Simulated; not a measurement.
**B2H5 (doublet): correlated methods under varied settings at distance B1–H4 along a hydrogen transfer = 1.425 Å**

What do other methods and options give for B2H5 (doublet) at this geometry, and how long do they take?

Program: an electronic-structure code, Gaussian basis. Level of theory: the settings change from run to run. These are calculated values, not measurements.

9 further runs of the same task are left out: 3 for a mislabelled method, 5 that didn't finish, 1 set aside as unsound or not needed.

### Step 1. What is computed

The geometry derives from fragments relaxed apart (PBE0/def2-TZVP) and kept rigid, so it is no stationary point. A hydrogen atom is moved between rigid fragments.

7 atoms, charge 0, spin multiplicity 2.

Atoms are counted from 1 here; the program's logs count them from 0.

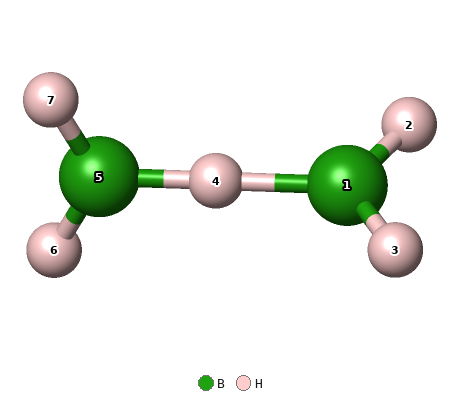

The geometry (boron green, hydrogen pink); atoms are numbered from 1 in the order of the file.

### Step 2. CCSD on ROHF/cc-pVDZ

in.yaml reads:

```yaml
crystal:
  periodic: [false, false, false]
  atoms:
    - {symbol: B, position_ang: [-1.340434, 0.000000, 0.000000]}
    - {symbol: H, position_ang: [-1.937168, 1.033571, 0.000000]}
    - {symbol: H, position_ang: [-1.937168, -1.033571, 0.000000]}
    - {symbol: H, position_ang: [0.084566, 0.000000, 0.000000]}
    - {symbol: B, position_ang: [1.347566, 0.000000, 0.000000]}
    - {symbol: H, position_ang: [1.856639, 0.000000, 1.077008]}
    - {symbol: H, position_ang: [1.856639, 0.000000, -1.077008]}
basis:
  gaussian: {orbitals: cc-pVDZ}
magnetization: {spin_polarized: false, initial_magnetization: 1}
correlation: {method: ccsd, electrons: all}
```

Launch:

```console
$ dft run in.yaml --threads 1 --pin off --events-out ev --progress --plain --max-ram 2393MiB
```

What it wrote (excerpt; [...] marks lines left out):

```text
Functional definition: HF
  name "HF"
  cite "Fock, Z. Phys. 61, 126 (1930) doi:10.1007/BF01340294"
  parent pbe
[...]
476 factors; integrals over basis functions are off by at most 1.2e-3 eV
[...]
mean field -1417.60321548 eV, -52.0959572828 hartree, gradient 1.2e-6 eV, S^2 0.750000; 9 other end points of the search recorded, 0 dependent functions left out
[...]
determinant -1417.60321548 eV, -52.0959572828 hartree, with singles and doubles -1423.76687954 eV, -52.3224677593 hartree
determinant -1417.34489450 eV, -52.0864641622 hartree, with singles and doubles -1423.57960182 eV, -52.3155854299 hartree
determinant -1417.11919725 eV, -52.0781699412 hartree, with singles and doubles -1423.27291295 eV, -52.3043148220 hartree
determinant -1417.60321548 eV, -52.0959572828 hartree, with singles and doubles -1423.76697440 eV, -52.3224712451 hartree
determinant -1417.34489450 eV, -52.0864641622 hartree, with singles and doubles -1423.57969096 eV, -52.3155887059 hartree
determinant -1417.11919725 eV, -52.0781699412 hartree, with singles and doubles -1423.27295985 eV, -52.3043165455 hartree
reference -1417.60321548 eV, -52.0959572828 hartree; 8, 7 occupied and 45, 46 virtual orbitals, 476 factors
second order -4.92464230 eV of doubles, -0.05410302 eV of singles
cycle   1  -6.16376606 eV  change   -7.1e-6 eV  update   2.4e-6
Total energy: -1423.76698154 eV, -52.3224715076 hartree
```

It took 4.9 s on 1 thread of Intel Xeon 6975P-C, shared host.

From the report: correlation -6.1638 eV; T1 0.013; largest double amplitude 0.05.

### Step 3. NEVPT2(11,6)/6-31G

in.yaml: that of step 2 with these lines changed.

```diff
@@ -11,4 +11,5 @@
 basis:
-  gaussian: {orbitals: cc-pVDZ}
+  gaussian: {orbitals: 6-31G}
 magnetization: {spin_polarized: false, initial_magnetization: 1}
-correlation: {method: ccsd, electrons: all}
+hamiltonian: {pseudopotentials: {relativity: none}}
+correlation: {method: sc_nevpt2, electrons: valence, active_space: {window: {electrons: 11, orbitals: 6}}}
```

Same command.

What it wrote (excerpt; [...] marks lines left out):

```text
Functional definition: HF
  name "HF"
  cite "Fock, Z. Phys. 61, 126 (1930) doi:10.1007/BF01340294"
  parent pbe
[...]
412 factors; integrals over basis functions are off by at most 2.6e-4 eV
[...]
mean field -1416.86001741 eV, -52.0686452577 hartree, gradient 1.3e-6 eV, S^2 0.750000; 9 other end points of the search recorded, 0 dependent functions left out
reference -1416.86001741 eV, -52.0686452577 hartree; 8, 7 occupied and 20, 21 virtual orbitals, 412 factors
state -1416.86001741 eV, -52.0686452577 hartree
state -1416.86001741 eV, -52.0686452577 hartree; corrected -1419.29034536 eV, -52.1579581624 hartree
state -1416.57171311 eV, -52.0580502701 hartree
state -1416.57171311 eV, -52.0580502701 hartree; corrected -1419.05471071 eV, -52.1492987488 hartree
state -1416.86001741 eV, -52.0686452577 hartree; corrected -1419.29034536 eV, -52.1579581624 hartree
Total energy: -1419.29034536 eV, -52.1579581624 hartree
```

Wall time 0.42 s (1 thread of Intel Xeon 6975P-C, shared host).

From the report: 2 determinants; active occupations 2.00, 2.00, 2.00, 2.00, 2.00, 1.00.

### Step 4. CCSDT(Q) on ROHF/6-31G

in.yaml: that of step 3 with these lines changed.

```diff
@@ -13,3 +13,3 @@
 magnetization: {spin_polarized: false, initial_magnetization: 1}
-hamiltonian: {pseudopotentials: {relativity: none}}
-correlation: {method: sc_nevpt2, electrons: valence, active_space: {window: {electrons: 11, orbitals: 6}}}
+correlation: {method: ccsdt_q, electrons: outside_noble_gas, diis_vectors: 12}
+scf: {lower_state_search: light}
```

The command is unchanged.

What it wrote (excerpt; [...] marks lines left out):

```text
Functional definition: HF
  name "HF"
  cite "Fock, Z. Phys. 61, 126 (1930) doi:10.1007/BF01340294"
  parent pbe
[...]
650 factors; integrals over basis functions are off by at most 2.2e-7 eV
[...]
mean field -1416.86004109 eV, -52.0686461278 hartree, gradient 1.3e-6 eV, S^2 0.750000; 10 other end points of the search recorded, 0 dependent functions left out
[...]
determinant -1416.86004109 eV, -52.0686461278 hartree, with singles and doubles -1420.71922914 eV, -52.2104686730 hartree
determinant -1416.57173339 eV, -52.0580510154 hartree, with singles and doubles -1420.50049678 eV, -52.2024304069 hartree
determinant -1416.40661784 eV, -52.0519831308 hartree, with singles and doubles -1420.17747466 eV, -52.1905595629 hartree
determinant -1416.86004109 eV, -52.0686461278 hartree, with singles and doubles -1420.71945177 eV, -52.2104768541 hartree
determinant -1416.57173339 eV, -52.0580510154 hartree, with singles and doubles -1420.50074511 eV, -52.2024395328 hartree
determinant -1416.40661784 eV, -52.0519831308 hartree, with singles and doubles -1420.17748105 eV, -52.1905597977 hartree
2 core orbitals not correlated: weight in the atoms' cores, before any rotation towards them, 1.000 or more for the frozen orbitals, at most 0.000 for the correlated occupied ones
reference -1416.86004109 eV, -52.0686461278 hartree; 6, 5 occupied and 20, 21 virtual orbitals, 650 factors
second order -2.90046323 eV of doubles, -0.04339872 eV of singles
cycle   1  -3.57637602 eV  change   -6.3e-1 eV  update   6.4e-2
[...]
cycle  16  -3.94262872 eV  change   -2.1e-7 eV  update   9.9e-7
perturbative correction -0.00136875 eV, -0.0000503007 hartree
Total energy: -1420.80403856 eV, -52.2135853616 hartree
```

Run time: 6.5 s. Hardware: 1 thread of Intel Xeon 6975P-C, shared host.

From the report: correlation -3.9440 eV; T1 0.016; largest double amplitude 0.05.

### Step 5. CCSDT(Q) on ROHF/STO-3G

in.yaml: that of step 4 with these lines changed.

```diff
@@ -11,5 +11,5 @@
 basis:
-  gaussian: {orbitals: 6-31G}
+  gaussian: {orbitals: STO-3G}
 magnetization: {spin_polarized: false, initial_magnetization: 1}
-correlation: {method: ccsdt_q, electrons: outside_noble_gas, diis_vectors: 12}
-scf: {lower_state_search: light}
+correlation: {method: ccsdt_q, electrons: all, diis_vectors: 1}
+output: {forces: true}
```

Launched as before.

What it wrote:

```text
Functional definition: HF
  name "HF"
  cite "Fock, Z. Phys. 61, 126 (1930) doi:10.1007/BF01340294"
  parent pbe
  exchange = exact_x
  correlation = 0
244 factors; integrals over basis functions are off by at most 4.4e-8 eV
mean field evaluation 1: about -1397.9247 eV, gradient 1.3e1 eV
mean field evaluation 2: about -1397.9621 eV, gradient 1.3e1 eV
mean field evaluation 4: about -1399.2540 eV, gradient 3.9e-1 eV
mean field evaluation 8: about -1399.2559 eV, gradient 9.9e-4 eV
mean field evaluation 16: about -1396.2301 eV, gradient 2.1e1 eV
mean field evaluation 32: about -1398.9246 eV, gradient 6.7e-1 eV
mean field evaluation 64: about -1398.8953 eV, gradient 7.6e-6 eV
mean field evaluation 96: about -1398.8953 eV, gradient 4.4e-4 eV
mean field evaluation 128: about -1398.8979 eV, gradient 1.5e-1 eV
mean field -1399.25585643 eV, -51.4217042742 hartree, gradient 4.7e-6 eV, S^2 0.750000; 10 other end points of the search recorded, 0 dependent functions left out
mean field evaluation 160: about -1399.0043 eV, gradient 3.4e0 eV
determinant -1399.25585643 eV, -51.4217042742 hartree, with singles and doubles -1402.00654648 eV, -51.5227902691 hartree
determinant -1398.89529784 eV, -51.4084539904 hartree, with singles and doubles -1401.72906658 eV, -51.5125930709 hartree
determinant -1398.49415312 eV, -51.3937121938 hartree, with singles and doubles -1401.41579339 eV, -51.5010804932 hartree
determinant -1399.25585643 eV, -51.4217042742 hartree, with singles and doubles -1402.00650271 eV, -51.5227886603 hartree
determinant -1398.89529784 eV, -51.4084539904 hartree, with singles and doubles -1401.72933895 eV, -51.5126030801 hartree
mean field evaluation 192: about -1399.2248 eV, gradient 1.1e0 eV
reference -1399.25585643 eV, -51.4217042742 hartree; 8, 7 occupied and 7, 8 virtual orbitals, 244 factors
second order -1.82259708 eV of doubles, -0.07395815 eV of singles
cycle   1  -2.45521761 eV  change   -5.6e-1 eV  update   5.7e-2
cycle   2  -2.75744679 eV  change   -3.0e-1 eV  update   2.4e-2
cycle   3  -2.77651044 eV  change   -1.9e-2 eV  update   6.3e-3
cycle   4  -2.78321659 eV  change   -6.7e-3 eV  update   3.1e-3
cycle   5  -2.78103997 eV  change    2.2e-3 eV  update   9.3e-4
cycle   6  -2.77974025 eV  change    1.3e-3 eV  update   4.6e-4
cycle   7  -2.77931087 eV  change    4.3e-4 eV  update   2.6e-4
cycle   8  -2.77909809 eV  change    2.1e-4 eV  update   1.5e-4
cycle   9  -2.77898754 eV  change    1.1e-4 eV  update   9.1e-5
cycle  10  -2.77895273 eV  change    3.5e-5 eV  update   5.7e-5
cycle  11  -2.77894789 eV  change    4.8e-6 eV  update   3.7e-5
cycle  12  -2.77894796 eV  change   -7.1e-8 eV  update   2.3e-5
cycle  13  -2.77895022 eV  change   -2.3e-6 eV  update   1.5e-5
cycle  14  -2.77895327 eV  change   -3.1e-6 eV  update   9.9e-6
cycle  15  -2.77895516 eV  change   -1.9e-6 eV  update   6.4e-6
cycle  16  -2.77895673 eV  change   -1.6e-6 eV  update   4.2e-6
cycle  17  -2.77895802 eV  change   -1.3e-6 eV  update   2.7e-6
cycle  18  -2.77895901 eV  change   -9.9e-7 eV  update   1.8e-6
cycle  19  -2.77895947 eV  change   -4.6e-7 eV  update   1.2e-6
cycle  20  -2.77895983 eV  change   -3.5e-7 eV  update   7.6e-7
cycle  21  -2.77896011 eV  change   -2.8e-7 eV  update   5.0e-7
cycle  22  -2.77896031 eV  change   -2.0e-7 eV  update   3.3e-7
perturbative correction -0.00070702 eV, -0.0000259826 hartree
the calculation of the forces begins
Total energy: -1402.03552377 eV, -51.5238551647 hartree
Atom 0 at    -1.340434     0.000000     0.000000 Å, force    -2.674394    -0.000000     0.000000 eV/Å
Atom 1 at    -1.937168     1.033571     0.000000 Å, force     0.056326    -0.177869    -0.000000 eV/Å
Atom 2 at    -1.937168    -1.033571     0.000000 Å, force     0.056326     0.177869    -0.000000 eV/Å
Atom 3 at     0.084566     0.000000     0.000000 Å, force     0.058480     0.000000    -0.000000 eV/Å
Atom 4 at     1.347566     0.000000     0.000000 Å, force     1.641994     0.000000    -0.000000 eV/Å
Atom 5 at     1.856639     0.000000     1.077008 Å, force     0.430635    -0.000000    -0.451746 eV/Å
Atom 6 at     1.856639     0.000000    -1.077008 Å, force     0.430635    -0.000000     0.451746 eV/Å
Dipole moment:     0.039992    -0.000000     0.000000 e Å
```

Wall time 23 s (1 thread of Intel Xeon 6975P-C, shared host); peak memory 0.68 GiB.

From the report: correlation -2.7797 eV; T1 0.012; largest double amplitude 0.07.

### Step 6. All runs side by side

```
                  level         correlated  functions  energy (eV)    time
   CCSD on ROHF/cc-pVDZ                all         53   -1423.7670   4.9 s
     NEVPT2(11,6)/6-31G            valence         28   -1419.2903  0.42 s
 CCSDT(Q) on ROHF/6-31G  outside noble gas         28   -1420.8040   6.5 s
CCSDT(Q) on ROHF/STO-3G                all         15   -1402.0355    23 s
```

### Step 7. Results

| quantity | value |
| --- | --- |
| runs | 4 |
| quickest | NEVPT2(11,6)/6-31G, 0.42 s |
| slowest | CCSDT(Q) on ROHF/STO-3G, 23 s |

What this shows: Total energies in different bases, with other cores or another treatment of relativity can't be set against each other. CCSDT(Q) on ROHF/STO-3G took 55 times as long as NEVPT2(11,6)/6-31G; the jobs differ in more than the method.
